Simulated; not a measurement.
# Charge state +1 of Ni_Mg in MgH2 (P4_2/mnm), part 2 of 2

One charge state (+1) of a substitutional impurity in MgH2 (P4_2/mnm), run in a cell of 72 host atoms with 1 Mg taken out and 1 Ni put in.

Plane-wave PAW DFT, PBEsol; relaxation and single points of a defect supercell at fixed charge in a uniform background.

So far: The starting structure; Relaxing the atoms, PBEsol.

## 3. Single point on the relaxed structure

Level of this step: plane-wave PAW DFT, PBEsol; single point of a charged defect supercell on the structure relaxed with PBEsol.

The relaxed structure is kept and the sampling changed to a 2×2×2 shifted mesh. This run also reports how far each state near the gap is spread, and the spin density at the nuclei.

The sampling is now a 2×2×2 shifted mesh.

Contents of qp1_M3.point/input.yaml:

```yaml
crystal:
  checkpoint: "../qp1_M3.relax.run"
  host: checkpoint
total_charge: 1
basis:
  ecutwfc: 420
  xc_grid: 2
hamiltonian:
  xc: pbesol
kpoints:
  mp_grid: { grid: [2, 2, 2], shift: [0.5, 0.5, 0.5] }
magnetization:
  spin_polarized: true
  initial_magnetization: 3
  spin_locking: { lock_magnetization: hard }
scf:
  occupations: { method: fermi_dirac, width: 0.01 }
  max_iter: 80
output:
  forces: true
  eigenvalues: true
  charged_corrections:
    epsilon: [4.16, 4.16, 4.21]
    static_epsilon: [11.89, 11.89, 8.5]
    defect_position: [0.5, 0.5, 0.666667]
  eigenstates: { localisation: true }
  populations: true
  efg: {}
checkpoint:
  read: "../qp1_M3.relax.run"
  write: "../qp1_M3.point.run"
  compress: false
  write_wavefunctions: false
  write_every: 100000
```

On the command line:

```console
dft run input.yaml --threads 4 --pin off --max-ram 7536MiB --backend cpu --events-out ev --progress --plain --runs-dir out
```

Numbers of over 12 decimals in the logs are rounded to 6 here.

The log of the run:

```text
[...]
crystal.checkpoint: the structure is that of <dir>, a `relax` run, at its step 6: its result, under pbesol at a charge of 1 e; 72 atoms read, 1 with a starting moment; crystal.structure_sha256 for this input is
[...]
Crystal: 72 atoms, lattice volume = 723.489 Å³
Basis set: ecut = 420 eV, 14111 PW (Γ), exchange–correlation on 120×120×128 points (8 copies of the dense FFT grid, shifted against one another)
Bands: 221, of which v1, the nominal top of the filled ones, is band 148 counted from 1 (147 counted from 0)
Symmetry: 1 space group operations
[...]
k-points: 4 of 8 (time reversal used)
[...]
Stability of the state it starts from, as read at its close in the collinear treatment: not read negative (Ritz values of 1 − χ₀K, real part plus size of imaginary part, from 0.73 to 1.0, by its mixing steps under no symmetry); [...]
Starting moments: Σ|m| = 3 μB on 1 of 72 sites; this step starts from the density that it was given
[...]
iter 1 solved again at ethr=1.29e-5 eV; its pass at ethr=3.10e-3 eV (dr2=3.82e-2 eV) is discarded
[...]
SCF iter  24: F=-50546.775055 eV  HF=-50546.775055 eV  |F-HF|=1.81e-9  |Δ(HF+E_count)|=   1.21e-6  Δρ=5.17e-7 (↑4.96e-8 ↓5.17e-7)  dr2=2.01e-9  dr2_m=3.75e-10  M=3.000 μB ∫|m|=3.113 μB  ethr=4.93e-12  ⟨swp⟩=1.0  Hψ=4392  notcnv=0
SCF 1 converged in 24 iterations: F = -50546.775055 eV  dr2 = 2.01e-9
[...]
SCF converged after 24 iterations
[...]
an eigenvalue changed by more than its tolerance at an iteration that met the thresholds in force, so the SCF went on 2 times, its first undamped step at iteration 22: the last check found none over its tolerance
Magnetization: 3.0000 μB (149.0000 up, 146.0000 down)
Absolute magnetization: 3.1136 μB (∫|ρ↑−ρ↓|, with the PAW one-centre terms)
[...]
Per-site moments (μB) at R_I (Å): [(0.000678187, 0.793113), (0.000976378, 0.799389), (0.00407339, 0.784788), [... 69 left out ...]
Free energy (F): -50546.775055 eV
[...]
Internal energy: -50546.769091 eV  (E = F + TS)
E sigma→0 (E₀):  -50546.772073 eV
Entropy (-TS):   -0.005964 eV (-0.083 meV/atom)
Fermi energy:    2.748739 (↑ 4.617126, ↓ 2.015705) eV
[...]
--- Forces (eV/Å), atoms counted from 1 ---
  atom   1  Mg    -0.02141287    -0.02377671     0.00488398
  atom   2  Mg     0.00178643     0.00576341     0.03355848
  [... 10 atoms left out ...]
  atom  13  Mg    -0.01789511     0.00252340     0.01383696
  [... 1 atom left out ...]
  atom  15  H     -0.01859883    -0.00070662     0.00049951
  [... 12 atoms left out ...]
  atom  28  H     -0.00978280    -0.01249776     0.02138822
  [... 5 atoms left out ...]
  atom  34  H     -0.01050066    -0.01308083    -0.01387579
  [... 13 atoms left out ...]
  atom  48  H      0.00821773     0.00917550     0.01613694
  [... 5 atoms left out ...]
  atom  54  H      0.00729930     0.00985417    -0.01876906
  [... 1 atom left out ...]
  atom  56  Mg    -0.00245346     0.00142001    -0.03115891
  [... 5 atoms left out ...]
  atom  62  Mg     0.00244650     0.00484504     0.02644771
  [... 5 atoms left out ...]
  atom  68  Ni     0.00520395     0.00332523    -0.00334633
  [... 2 atoms left out ...]
  atom  71  H      0.01670449    -0.00111561     0.00136745
  [... 1 atom left out ...]
  max |Σ_I F_I| component: 1.64e-6 eV/Å
--- PAW observables at the nuclei: V_zz in 10²¹ V/m², potentials from the cell's mean, atoms counted from 1 ---
  [... 24 lines on atoms farther from the defect left out ...]
  atom  13  Mg V_zz =    +0.898717   η = 0.0681   by run symmetry: allowed
            electrostatic potential = -1097.069282 V   contact ρ = 7762.761644 e/Å³   contact ρ_s (e/Å³): all electrons +0.214054, valence +0.212548
  [... 2 lines on atoms farther from the defect left out ...]
  atom  15  H  V_zz =    +0.658070   η = 0.6934   by run symmetry: allowed
[...]
atom  28  H  V_zz =    +0.576317   η = 0.9738   by run symmetry: allowed
[...]
atom  34  H  V_zz =    +0.580717   η = 0.9608   by run symmetry: allowed
[...]
atom  48  H  V_zz =    +0.578569   η = 0.9770   by run symmetry: allowed
[...]
atom  54  H  V_zz =    +0.577600   η = 0.9798   by run symmetry: allowed
[...]
atom  56  Mg V_zz =    +1.309825   η = 0.3477   by run symmetry: allowed
[...]
atom  62  Mg V_zz =    +1.310495   η = 0.3456   by run symmetry: allowed
[...]
atom  68  Ni V_zz =    +3.821963   η = 0.0587   by run symmetry: allowed
[...]
atom  71  H  V_zz =    +0.659953   η = 0.6939   by run symmetry: allowed
[...]
F Makov-Payne    = n/a  (the rows are of the electrons' constant alone; dft place-levels tells what screens the charge)
[...]
--- Band table (eV; the first three rows and the last of 8) ---
[...]
[... further k-points left out ...]
--- Löwdin populations: 72 sites ---
  site symbol       q [e]    m [muB]
     0     Mg      8.5589    -0.0007
     1     Mg      8.5623    -0.0005
  [... 10 atoms left out ...]
    12     Mg      8.5692     0.0099
  [... 1 atom left out ...]
    14      H      1.5137     0.1146
  [... 12 atoms left out ...]
    27      H      1.5075     0.1241
  [... 5 atoms left out ...]
    33      H      1.5072     0.1241
  [... 13 atoms left out ...]
    47      H      1.5077     0.1237
  [... 5 atoms left out ...]
    53      H      1.5077     0.1239
  [... 1 atom left out ...]
    55     Mg      8.5608     0.0156
  [... 5 atoms left out ...]
    61     Mg      8.5608     0.0156
  [... 5 atoms left out ...]
    67     Ni     17.2385     1.1361
  [... 2 atoms left out ...]
    70      H      1.5140     0.1139
  [... 1 atom left out ...]
  spilling = 0.007294 (of n_electrons = 295.000000)
```

Run time: 5.1 min. Hardware: 4 threads of Arm Neoverse N1, shared host; peak memory 3.3 GiB; 19 min of CPU time.

Reading the cycles: dr2 is the Hartree energy of the density residual (eV), the measure of convergence; HF is the Harris–Foulkes estimate of the energy, which meets the free energy F at convergence.

Under PBEsol at a 2×2×2 shifted mesh the largest force component on this structure is 0.03 eV/Å.

States next to the filling edge at the first k-point, on the run's own zero (eigenstates.tsv). The participation number counts the atoms that a state is spread over, of 72; bands count from 0.

```
spin  band  energy (eV)  occupation  participation  largest share on  share
down   140        1.736        1.00           22.3               H30   0.07
down   141        1.790        1.00           19.8               H42   0.14
down   142        1.798        1.00           19.8              Ni68   0.17
down   143        1.834        1.00            2.3              Ni68   0.65
down   144        1.928        1.00            8.3              Ni68   0.33
down   145        1.981        0.97            2.3              Ni68   0.65
down   146        2.034        0.14           14.5              Ni68   0.24
down   147        4.338        0.00            4.9              Ni68   0.42
down   148        4.422        0.00            5.0              Ni68   0.42
down   149        5.890        0.00           67.6              Mg19   0.02
down   150        6.517        0.00           68.5              Mg56   0.03
  up   143        1.700        1.00           25.7               H58   0.07
  up   144        1.722        1.00           16.4               H22   0.15
  up   145        1.789        1.00           34.0               H17   0.06
  up   146        1.925        1.00           43.1               H11   0.05
  up   147        3.314        1.00            6.8              Ni68   0.32
  up   148        3.433        1.00            7.4              Ni68   0.31
  up   149        5.833        0.00           68.0              Mg19   0.02
  up   150        6.431        0.00           55.1              Mg56   0.04
  up   151        6.543        0.00           59.5               H24   0.03
  up   152        6.556        0.00           57.8              Mg14   0.04
  up   153        6.590        0.00           48.7              Mg26   0.04
```

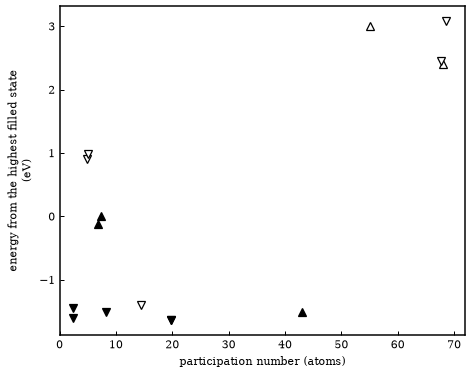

States next to the filling edge at the first k-point: energy against spread. Filled marks are occupied, open marks empty; triangles up and down are the spins.

Valence electrons by atom (Löwdin), nearest atoms first, with the excess over far atoms of the same element, which can also hold differences between inequivalent host sites (the log counts sites from 0):

```
atom  distance from the centre (Å)  electrons  excess
Ni68                          0.00     17.239       -
 H34                          1.68      1.507  -0.150
 H54                          1.69      1.508  -0.150
 H15                          1.69      1.514  -0.144
 H71                          1.69      1.514  -0.143
 H28                          1.69      1.507  -0.150
 H48                          1.69      1.508  -0.150
Mg56                          2.94      8.561   0.000
```

The largest moments in the atoms' spheres: Ni68 1.15, H28 0.05, H54 0.05, H48 0.05, H34 0.05, H15 0.05 μB.

Contact couplings A = (2/3) μ0 ge μB gN μN ρs / (2S h), for each element's most abundant magnetic isotope:

```
atom  isotope  distance from the centre (Å)  contact spin density (e/Å³)  A (MHz)
 H28       1H                          1.69                        0.176     38.9
 H54       1H                          1.69                        0.176     38.9
 H48       1H                          1.69                        0.176     38.8
 H34       1H                          1.68                        0.176     38.8
Ni68     61Ni                          0.00                        -1.85     36.6
 H15       1H                          1.69                        0.162     35.7
 H71       1H                          1.69                        0.160     35.4
 H17       1H                          4.35                        0.108     23.8
 H69       1H                          4.35                        0.107     23.6
 H11       1H                          5.32                       0.0652     14.4
```

From the caveats of place-levels on the PBEsol run of this state at a 2×2×2 shifted mesh, each cut to its opening words:

- charge +1 (3 μB): it parts from the run at its places by a charge that spreads by about 3.3 Å along one vector (1.6 Å or more is wide), by its potential at epsilon [4.16, 4.16, [...]
- charge +1 (3 μB): its displacements don't fall off away from the defect: farther atoms stand 0.014 Å off the host's places
- charge +1 (3 μB): its moments are held at its close (magnetization.spin_locking), by a field of 0.727 eV a Bohr magneton, and its energy and levels are of the state that this [...]

## 4. What came out

```
charge                                                                 : +1
total moment                                                           : 3.00 μB, locked in the input
energy over the lowest state of this charge, uncorrected               : 1.88 eV
energy gained in the first finished relaxation of this state as set up : 1.39 eV, from the randomly displaced start
largest displacement from the ideal sites                              : 0.28 Å
neighbours of Ni68                                                     : H 1.69, H 1.69, H 1.69, H 1.69, H 1.69, H 1.69 Å
correction by place-levels, image charge and alignment (PBEsol)        : 0.17 eV
move of Ni68 off its site                                              : 0.00 Å
states at the filling edge                                             : filled in part
largest moment in an atom's sphere                                     : 1.15 μB on Ni68
```

**Reading.** At charge +1 the cell relaxes by 1.39 eV from its start (a figure that depends in part on that start) in its first finished relaxation; after the last one (PBEsol) atoms stand up to 0.28 Å from the ideal sites. place-levels (PBEsol) holds charge +1 at 1 μB (lowest) and 3 μB (1.82 eV over the lowest), and puts (+1/0) at 1.72 eV above the valence top, with a gap of 3.47 eV. Another run of this charge, with another spin or start, lies 1.88 eV lower under PBEsol at a 2×2×2 shifted mesh, so this is not the ground state. The energy fell by 1.386 eV from the randomly displaced start; against the sites as typed, H34 ends farthest off, by 0.28 Å, once the mean shift is taken out. Under PBEsol at a 2×2×2 shifted mesh, some levels at the filling edge are filled in part, under a smearing of 0.01 eV. Limits: the images are only 9.0 Å apart; PBEsol makes the gap too small and tends to spread out bound carriers.

[Logs are printed without paths, hosts, clocks, repeated set-up lines and the standing remarks that a program may print on its own settings, such as how far it seeks lower states.]

[Hosts, paths, dates, database ids (printed as entryN), source tags and the programs' standing remarks are cut or masked in the printed files.]

[A defect's name tells the site on which it was built; relaxed atoms can leave that site.]

[For some hosts the program warned that the k-mesh of the response run may be too coarse for force constants and the static dielectric constant; such warnings are not shown here.]
